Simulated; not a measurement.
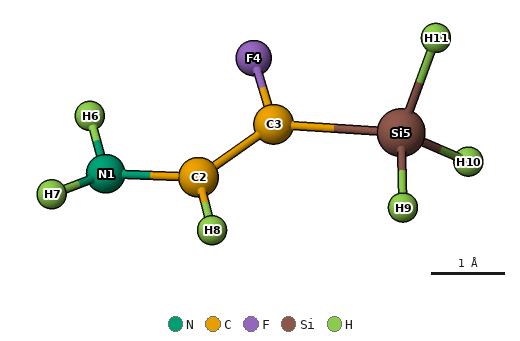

Figure 1. The structure (ball-and-stick view, seen at a tilt; atoms are numbered from 1 in the order of the input). Bond lengths as drawn: C–C 1.34 Å, C–F 1.37 Å, C–H 1.08 Å, C–N 1.37 Å, C–Si 1.85 Å, H–N 1.00 to 1.01 Å and H–Si 1.49 Å.

## Single-point calculation, with input and output: C₂H₆FNSi

System: C₂H₆FNSi, multiplicity 9.
Method: UKS B3LYP5/def2-SVPD.

Some settings of this run were made unusual or wrong on purpose. The geometry comes from this level: PBE0-D4/def2-TZVP.

### Input file
```yaml
crystal:
  periodic: [false, false, false]
  atoms:
    - {symbol: N, position_ang: [-1.559652, 1.554580, -0.236054]}
    - {symbol: C, position_ang: [-0.896034, 0.357912, -0.185786]}
    - {symbol: C, position_ang: [0.404035, 0.205509, 0.094189]}
    - {symbol: F, position_ang: [1.097645, 1.342835, 0.419625]}
    - {symbol: Si, position_ang: [1.349770, -1.383201, 0.074041]}
    - {symbol: H, position_ang: [-1.089589, 2.338018, 0.187139]}
    - {symbol: H, position_ang: [-2.552373, 1.533855, -0.084389]}
    - {symbol: H, position_ang: [-1.469943, -0.523361, -0.445890]}
    - {symbol: H, position_ang: [0.378179, -2.450415, -0.282107]}
    - {symbol: H, position_ang: [2.452966, -1.358262, -0.923526]}
    - {symbol: H, position_ang: [1.950397, -1.674471, 1.403359]}
basis:
  gaussian: {orbitals: def2-SVPD}
magnetization: {spin_polarized: true, initial_magnetization: 8}
hamiltonian: {xc: {name: B3LYP5}}
```

Hardware: 4 threads of Arm Neoverse V2, 23 GiB of memory available, shared host.

Command:
```bash
dft run in.yaml --threads 4 --pin off --events-out ev --progress --plain --max-ram 10444MiB
```

### Output
```
Functional definition: B3LYP5
  name "B3LYP5"
  cite "Stephens, Devlin, Chabalowski & Frisch, J. Phys. Chem. 98, 11623 (1994) doi:10.1021/j100096a001"
  cite "Becke, Phys. Rev. A 38, 3098 (1988) doi:10.1103/PhysRevA.38.3098"
  cite "Lee, Yang & Parr, Phys. Rev. B 37, 785 (1988) doi:10.1103/PhysRevB.37.785"
  cite "Vosko, Wilk & Nusair, Can. J. Phys. 58, 1200 (1980) doi:10.1139/p80-159"
  parameter a0 = 0.2
  parameter ax = 0.72
  parameter ac = 0.81
  exchange = (1 - a0 - ax)*slater_x + ax*b88_x + a0*exact_x
  correlation = (1 - ac)*vwn5_c + ac*lyp_c
1319 factors; their error is unknown
mean field evaluation 1: about -14203.7425 eV, gradient 4.6e1 eV
mean field evaluation 2: about -14071.6295 eV, gradient 1.3e2 eV
mean field evaluation 4: about -14188.8975 eV, gradient 6.0e1 eV
mean field evaluation 8: about -14216.3238 eV, gradient 2.3e0 eV
mean field evaluation 16: about -14216.4700 eV, gradient 2.8e-1 eV
mean field evaluation 32: about -14216.5377 eV, gradient 3.4e-5 eV
mean field evaluation 64: about -14215.7586 eV, gradient 9.0e0 eV
mean field evaluation 96: about -14216.3923 eV, gradient 1.4e0 eV
mean field -14216.53768546 eV, -522.4481236254 hartree, gradient 7.1e-6 eV, S^2 20.011922; 10 other end points of the search recorded, 0 dependent functions left out
reference -14216.53796698 eV, -522.4481339711 hartree; 28, 20 occupied and 127, 135 virtual orbitals, 1319 factors
Total energy: -14216.53796698 eV, -522.4481339711 hartree
```

### Outcome

- outcome: converged
- total energy: −14216.5380 eV
- ⟨S²⟩: 20.012
- SCF solution under orbital rotations: stable
- wall time: 22 s (CPU time 84 s)
- peak memory: 0.72 GiB

### What went wrong

This input holds a deliberate fault: spin. The program still converged; that alone doesn't make its numbers results for the intended system.
